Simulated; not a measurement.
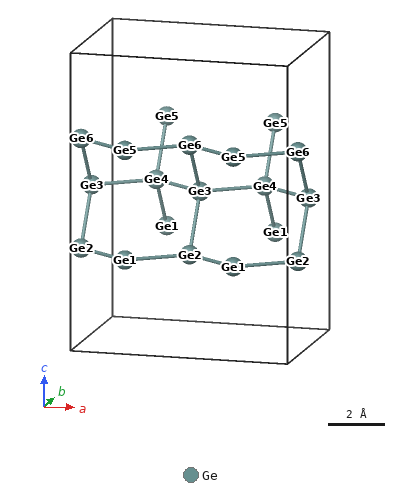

Figure 1. The starting structure (ball-and-stick view of the 2 × 1 repeat of the cell, with the vacuum cut short, seen slightly off an axis; atoms are numbered from 1 in the order of the input). An atom can appear more than once, as a periodic image. Near neighbours in the periodic cell (some may lie outside the picture): Ge has 3 Ge at 2.49 Å; Ge has 4 Ge at 2.49 Å.

Ge: geometry relaxation (part 1 of 2)

The run: geometry relaxation of Ge (slab, 6 atoms in the cell). Method and program: DFT PBE, scalar-relativistic, plane waves, PAW, PAW set soft_1, no spin polarisation.

The structure derives from an entry of the Crystallography Open Database. The input holds or restrains some coordinates. Forces given for the steps count only the free coordinates. Figures and captions count atoms from 1; the log counts them from 0 in places.

### Input
```yaml
crystal:
  lattice:
    - [4.0740542126, 0.0, 0.0]
    - [0.0, 5.7615827213, 0.0]
    - [0.0, 0.0, 18.0740542126]
  atoms:
    - { symbol: Ge, position: [0.5, 0.0, 0.3872955076] }
    - { symbol: Ge, position: [0.0, 0.25, 0.3872955076] }
    - { symbol: Ge, position: [0.0, 0.5, 0.5] }
    - { symbol: Ge, position: [0.5, 0.75, 0.5] }
    - { symbol: Ge, position: [0.5, 0.0, 0.6127044924] }
    - { symbol: Ge, position: [0.0, 0.25, 0.6127044924] }
basis:
  ecutwfc: 420
kpoints:
  mp_grid: { grid: [7, 5, 1] }
hamiltonian:
  xc: pbe
  pseudopotentials: { kind: paw, paw: { folder: soft_1 } }
scf:
  occupations: { method: gaussian, width: 0.1 }
output:
  forces: true
  eigenvalues: true
  write_density: true
  write_potential: true
  elf: true
  volumetric_format: npy
relax:
  adjacent_minimum: "off"
  f_tol: 0.03
  max_steps: 50
  constraints: [{ sites: [0, 1] }]
efield:
  axis: 3
  dipole_correction: true
  ramp_width: 0.04
```

Hardware: 4 threads of Intel Xeon @ 2.50GHz (Skylake/Cascade Lake), 32 GiB of memory available, shared host.

Launched with:
```bash
dft run input.yaml --threads 4 --pin off --max-ram 12288MiB --backend cpu --events-out ev --progress --plain --runs-dir out
```

### The program's output
```
Engine: dft, x86_64-unknown-linux-gnu
Pseudopotentials: kind: paw
Pseudopotential: Ge, paw, valence charge 14, recommended cutoff 420 eV (normal), [file]
Functional definition: PBE
  parameter kappa = 0.804
  parameter beta = 0.06672455060314922
  exchange = pbe_x(kappa = kappa, mu = beta*pi^2/3)
  correlation = pbe_c(beta = beta)
Crystal: 6 atoms, lattice volume = 424.252 Å³
Basis set: ecut = 420 eV, 8311 PW (Γ), exchange–correlation on 60×80×250 points (8 copies of the dense FFT grid, shifted against one another)
Bands: 51, of which v1, the nominal top of the filled ones, is band 42 counted from 1 (41 counted from 0)
Symmetry: 4 space group operations
k-points: 12 of 35
Non-local potential: Ge, projectors of the file, l = 0: 2, l = 1: 2, l = 2: 3, l = 3: 1
PAW form: soft (Blöchl's): semilocal exchange-correlation on the pseudo side does not see the compensation charge
PAW one-centre angular grid: Ge, 590 points (default); XC on 64 Gauss nodes
Initial density: superposition of atomic densities (neutral atoms: chi_scale 0, normalization atom)
Initial wavefunctions: pseudopotential atomic-orbital guess
Functional: x = pbe(κ = 0.804, μ = 0.2195149727645171), c = pbe(β = 0.06672455060314922)
iter 1 solved again at ethr=1.90e-3 eV; its pass at ethr=3.10e-3 eV (dr2=1.59e0 eV) is discarded
SCF iter   1: F=—  HF=-25767.163510 eV  |F-HF|=—  |Δ(HF+E_count)|=         —  Δρ=1.60e-2  dr2=1.61e0  ethr=1.90e-3  p=0.000 e·Å  D=3.38e-14 V/Å  ΔV_dip=-0.00 eV  dr2_dipole=4.56e-13  V_vac-E_F(+/−)=5.59/5.59 eV  ⟨swp⟩=1.1  Hψ=3064  notcnv=0
efield: sawtooth ramp at fractional position 0.9800 (placed from the atoms, in the widest stretch of the axis that holds none; the zero of the levels goes with the place), width 0.0400; the density the first Hamiltonian is built on has a dipole p = 0.000 e·Å; the dipole correction subtracts the counter field D = 3.38e-14 V/Å, which shifts the + side's vacuum level by -0.00 eV against the − side's; the planar-averaged density in the ramp window peaks in size at 2.0e-6 e/Å³
preconditioner: auto → LDOS  [metal: Δε(μ)=0.040 eV  Ē_g=21.798 eV  σ=0.100 eV  W_gap=0.22  n_scr=70 (ndim 8)  ℏωp=16.5 eV  f_vac=0.582  D(μ)=4.77/eV (n_scr^D=18)  β→1.0]
SCF iter   2: F=—  HF=-25766.904167 eV  |F-HF|=—  |Δ(HF+E_count)|=   2.59e-1  Δρ=4.88e-3  dr2=1.47e-1  ethr=1.90e-3  p=-0.000 e·Å  D=-1.80e-6 V/Å  ΔV_dip=0.00 eV  dr2_dipole=1.85e-12  V_vac-E_F(+/−)=4.89/4.89 eV  ⟨swp⟩=4.1  Hψ=984  notcnv=0  defer=1
SCF iter   3: F=—  HF=-25766.905585 eV  |F-HF|=—  |Δ(HF+E_count)|=   1.42e-3  Δρ=2.30e-3  dr2=6.09e-2  ethr=1.74e-4  p=0.000 e·Å  D=8.87e-7 V/Å  ΔV_dip=-0.00 eV  dr2_dipole=7.56e-11  V_vac-E_F(+/−)=4.74/4.74 eV  ⟨swp⟩=3.0  Hψ=1310  notcnv=0  defer=31
SCF iter   4: F=—  HF=-25766.886774 eV  |F-HF|=—  |Δ(HF+E_count)|=   1.88e-2  Δρ=5.56e-4  dr2=4.63e-3  ethr=7.24e-5  p=0.000 e·Å  D=3.73e-7 V/Å  ΔV_dip=-0.00 eV  dr2_dipole=1.48e-11  V_vac-E_F(+/−)=4.64/4.64 eV  ⟨swp⟩=2.0  Hψ=1165  notcnv=0  defer=33
SCF iter   5: F=—  HF=-25766.886409 eV  |F-HF|=—  |Δ(HF+E_count)|=   3.65e-4  Δρ=3.99e-4  dr2=7.55e-4  ethr=5.52e-6  p=0.000 e·Å  D=1.97e-7 V/Å  ΔV_dip=-0.00 eV  dr2_dipole=8.08e-11  V_vac-E_F(+/−)=4.56/4.56 eV  ⟨swp⟩=2.0  Hψ=1095  notcnv=0  defer=33
SCF iter   6: F=—  HF=-25766.885959 eV  |F-HF|=—  |Δ(HF+E_count)|=   4.50e-4  Δρ=8.48e-5  dr2=9.03e-5  ethr=8.99e-7  p=0.000 e·Å  D=6.71e-8 V/Å  ΔV_dip=-0.00 eV  dr2_dipole=2.25e-13  V_vac-E_F(+/−)=4.53/4.53 eV  ⟨swp⟩=2.0  Hψ=1095  notcnv=0  defer=33
SCF iter   7: F=-25766.885959 eV  HF=-25766.885957 eV  |F-HF|=1.90e-6  |Δ(HF+E_count)|=   1.66e-6  Δρ=2.62e-5  dr2=3.56e-6  ethr=2.68e-8  p=-0.000 e·Å  D=-9.71e-9 V/Å  ΔV_dip=0.00 eV  dr2_dipole=2.05e-13  V_vac-E_F(+/−)=4.52/4.52 eV  ⟨swp⟩=21.3  Hψ=6360  notcnv=0
SCF 1 converged in 7 iterations: F = -25766.885959 eV  dr2 = 3.56e-6
  greatest PAW one-centre occupation: 0.998 electrons in one spin orbital (limit 2), on the Ge atom at site 1 (counted from 0), in its partial waves of l = 2
relax step   1: F+E_penalty+E_count = -25766.88595905 eV  Δ(F+E_penalty+E_count) = +0.000e0 eV  max|allowed force component| = 3.888e-1 eV/Å  Δτ_max = 0.0000 Å  (7 SCF iters, dr2 threshold 2.25e-5 eV, accepted)
Initial density: handed on by an earlier stage of this run
Initial wavefunctions: those handed on with the density
iter 1 solved again at ethr=2.01e-5 eV; its pass at ethr=3.10e-3 eV (dr2=1.69e-2 eV) is discarded
SCF iter   1: F=—  HF=-25766.904757 eV  |F-HF|=—  |Δ(HF+E_count)|=         —  Δρ=1.35e-3  dr2=1.41e-2  ethr=2.01e-5  p=-0.000 e·Å  D=-4.85e-8 V/Å  ΔV_dip=0.00 eV  dr2_dipole=5.15e-3  V_vac-E_F(+/−)=4.53/4.53 eV  ⟨swp⟩=2.0  Hψ=1749  notcnv=0  defer=36
efield: sawtooth ramp at fractional position 0.9800 (handed on by an earlier solve), width 0.0400; the density the first Hamiltonian is built on has a dipole p = -0.000 e·Å; the dipole correction subtracts the counter field D = -4.85e-8 V/Å, which shifts the + side's vacuum level by +0.00 eV against the − side's; the planar-averaged density in the ramp window peaks in size at 1.6e-6 e/Å³
preconditioner: auto → LDOS  [metal: Δε(μ)=0.052 eV  Ē_g=21.809 eV  σ=0.100 eV  W_gap=0.28  n_scr=70 (ndim 8)  ℏωp=16.5 eV  f_vac=0.600  D(μ)=3.77/eV (n_scr^D=12)  β→1.0]
SCF iter   2: F=—  HF=-25766.904375 eV  |F-HF|=—  |Δ(HF+E_count)|=   3.82e-4  Δρ=6.09e-4  dr2=5.18e-3  ethr=1.68e-5  p=0.005 e·Å  D=2.08e-3 V/Å  ΔV_dip=-0.04 eV  dr2_dipole=1.65e-3  V_vac-E_F(+/−)=4.51/4.54 eV  ⟨swp⟩=2.3  Hψ=1032  notcnv=0  defer=36
SCF iter   3: F=—  HF=-25766.903725 eV  |F-HF|=—  |Δ(HF+E_count)|=   6.49e-4  Δρ=9.42e-5  dr2=1.32e-4  ethr=6.17e-6  p=0.003 e·Å  D=1.28e-3 V/Å  ΔV_dip=-0.02 eV  dr2_dipole=4.70e-5  V_vac-E_F(+/−)=4.51/4.54 eV  ⟨swp⟩=2.2  Hψ=757  notcnv=0  defer=36
SCF iter   4: F=-25766.903724 eV  HF=-25766.903725 eV  |F-HF|=5.14e-7  |Δ(HF+E_count)|=   4.80e-7  Δρ=2.24e-5  dr2=3.38e-6  ethr=1.12e-8  p=0.003 e·Å  D=1.49e-3 V/Å  ΔV_dip=-0.03 eV  dr2_dipole=8.45e-7  V_vac-E_F(+/−)=4.51/4.54 eV  ⟨swp⟩=17.4  Hψ=5536  notcnv=0
SCF 2 converged in 4 iterations: F = -25766.903724 eV  dr2 = 3.38e-6
relax step   2: F+E_penalty+E_count = -25766.90372416 eV  Δ(F+E_penalty+E_count) = -1.777e-2 eV  max|allowed force component| = 3.762e-2 eV/Å  Δτ_max = 0.0581 Å  (4 SCF iters, dr2 threshold 9.45e-6 eV, accepted)
SCF iter   1: F=—  HF=-25766.904102 eV  |F-HF|=—  |Δ(HF+E_count)|=         —  Δρ=2.09e-4  dr2=1.26e-4  ethr=3.33e-6  p=0.003 e·Å  D=1.49e-3 V/Å  ΔV_dip=-0.03 eV  dr2_dipole=1.50e-5  V_vac-E_F(+/−)=4.51/4.54 eV  ⟨swp⟩=2.0  Hψ=1019  notcnv=0  defer=36
efield: sawtooth ramp at fractional position 0.9800 (handed on by an earlier solve), width 0.0400; the density the first Hamiltonian is built on has a dipole p = 0.003 e·Å; the dipole correction subtracts the counter field D = 1.49e-3 V/Å, which shifts the + side's vacuum level by -0.03 eV against the − side's; the planar-averaged density in the ramp window peaks in size at 1.2e-6 e/Å³
preconditioner: auto → LDOS  [metal: Δε(μ)=0.054 eV  Ē_g=21.804 eV  σ=0.100 eV  W_gap=0.30  n_scr=70 (ndim 8)  ℏωp=16.5 eV  f_vac=0.600  D(μ)=3.82/eV (n_scr^D=12)  β→1.0]
SCF iter   2: F=—  HF=-25766.904104 eV  |F-HF|=—  |Δ(HF+E_count)|=   2.01e-6  Δρ=7.92e-5  dr2=5.63e-5  ethr=1.50e-7  p=0.004 e·Å  D=1.68e-3 V/Å  ΔV_dip=-0.03 eV  dr2_dipole=1.13e-5  V_vac-E_F(+/−)=4.51/4.54 eV  ⟨swp⟩=2.0  Hψ=1159  notcnv=0  defer=36
SCF iter   3: F=—  HF=-25766.904035 eV  |F-HF|=—  |Δ(HF+E_count)|=   6.86e-5  Δρ=1.62e-5  dr2=2.40e-6  ethr=6.70e-8  p=0.004 e·Å  D=1.60e-3 V/Å  ΔV_dip=-0.03 eV  dr2_dipole=2.28e-7  V_vac-E_F(+/−)=4.51/4.54 eV  ⟨swp⟩=2.5  Hψ=1065  notcnv=0  defer=36
SCF iter   4: F=—  HF=-25766.904035 eV  |F-HF|=—  |Δ(HF+E_count)|=   2.51e-8  Δρ=4.16e-6  dr2=1.34e-7  ethr=2.85e-9  p=0.004 e·Å  D=1.64e-3 V/Å  ΔV_dip=-0.03 eV  dr2_dipole=2.78e-8  V_vac-E_F(+/−)=4.51/4.54 eV  ⟨swp⟩=2.0  Hψ=1060  notcnv=0  defer=36
SCF iter   5: F=-25766.904035 eV  HF=-25766.904035 eV  |F-HF|=1.17e-8  |Δ(HF+E_count)|=   6.52e-8  Δρ=2.05e-6  dr2=3.25e-8  ethr=1.19e-10  p=0.004 e·Å  D=1.66e-3 V/Å  ΔV_dip=-0.03 eV  dr2_dipole=1.09e-10  V_vac-E_F(+/−)=4.51/4.54 eV  ⟨swp⟩=15.1  Hψ=4546  notcnv=0
SCF 3 converged in 5 iterations: F = -25766.904035 eV  dr2 = 3.25e-8
  greatest PAW one-centre occupation: 0.998 electrons in one spin orbital (limit 2), on the Ge atom at site 0 (counted from 0), in its partial waves of l = 2
relax step   3: F+E_penalty+E_count = -25766.90403532 eV  Δ(F+E_penalty+E_count) = -3.112e-4 eV  max|allowed force component| = 9.343e-3 eV/Å  Δτ_max = 0.0073 Å  (5 SCF iters, accepted)
```

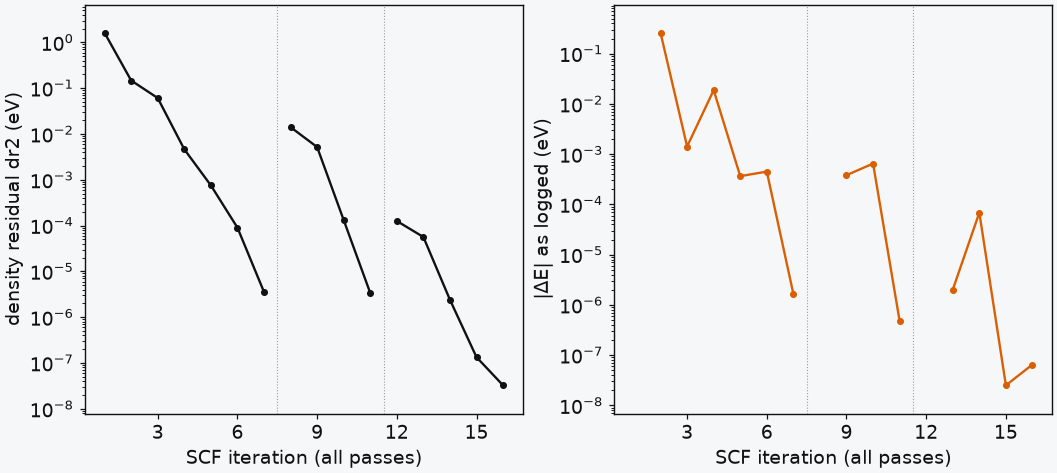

Figure 2. Convergence of the self-consistent field: density residual dr2 and size of the energy change against the SCF iteration. The dotted lines part the SCF passes of the relaxation: geometry steps, rejected trials and re-solves on a re-selected basis. The passes take 7, 4 and 5 iterations.

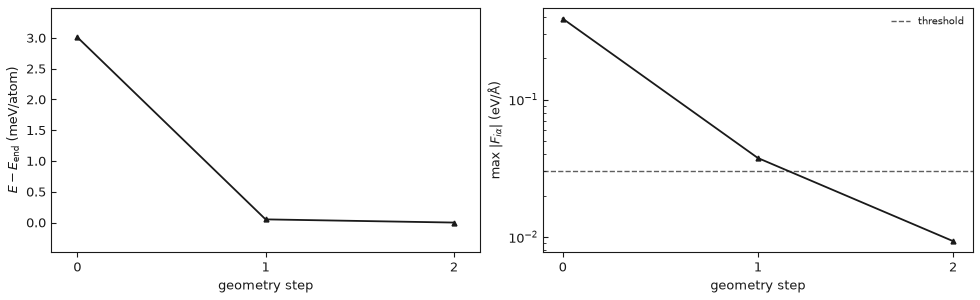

Figure 3. Progress of the restrained relaxation, step by step (the first geometry is step 0 here and step 1 in the log).

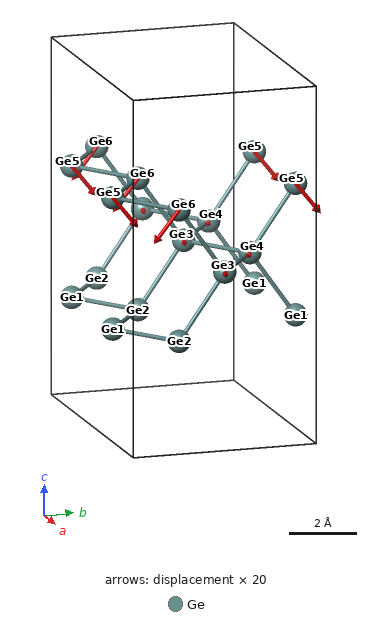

Figure 4. The starting structure with the displacements as red arrows, magnified 20 times (ball-and-stick view of the 2 × 1 repeat of the cell, with the vacuum cut short, seen slightly off an axis). Over 2 geometry steps the energy falls by 3.0 meV per atom. The largest force component goes from 0.39 to 0.0093 eV/Å. The largest moves, 0.064 Å, are those of Ge5 and Ge6. The lattice vectors keep their values. Distances before and after: Ge5–Ge6 2.495 → 2.450 Å. Among the angles that change: Ge6–Ge5–Ge6 109.5° → 112.5°. (Atoms are counted from 1 in the order of the input.)
